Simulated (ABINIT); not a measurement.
# Bands of Sr₂H₃I along high-symmetry lines

Sr₂H₃I (space group P3̄m1, No. 164), a = 4.243 Å and c = 7.683 Å. These bands were taken from an LDA calculation by ABINIT (a plane-wave cutoff of 844 eV). Dots are the computed points. Zero is the top of the valence band.

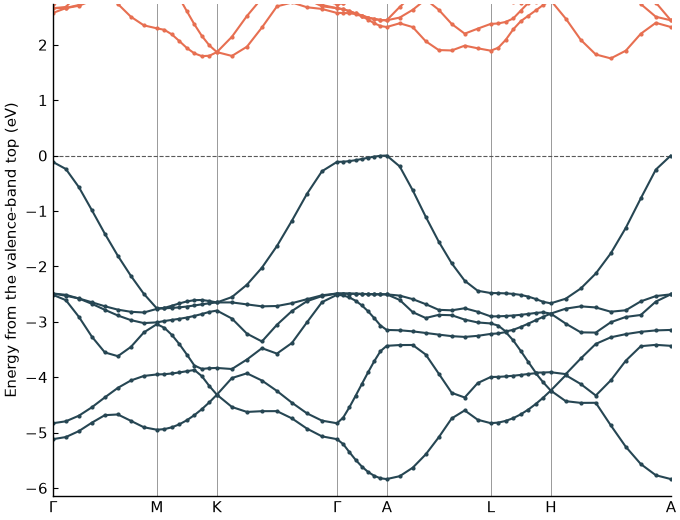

Along this path the valence-band top lies at A and the conduction-band bottom between H and A (about 50 % of the way from H). The gap between them is 1.75 eV and indirect; the smallest vertical gap is 2.32 eV, at A. The top valence bands (6 of them) reach down to −5.8 eV. LDA as a rule gives too small a gap, so the measured one is probably larger. No spin–orbit coupling is included, which for I changes the bands noticeably. The run says nothing on whether this crystal structure is the stable one.

Wall times in the study that this comes from, which may hold more runs than are used here (ABINIT, LDA, Sr2H3I, 6 atoms, cutoff 31 Ha), all on 4 MPI ranks of Arm Neoverse V1, shared host:

| run | k-mesh | wall time |
| --- | --- | --- |
| SCF | 6×6×4 | 43 s |
| bands | – | 70 s |

Each time is that of one step. Some steps read the files of earlier runs, which need not all be listed here.
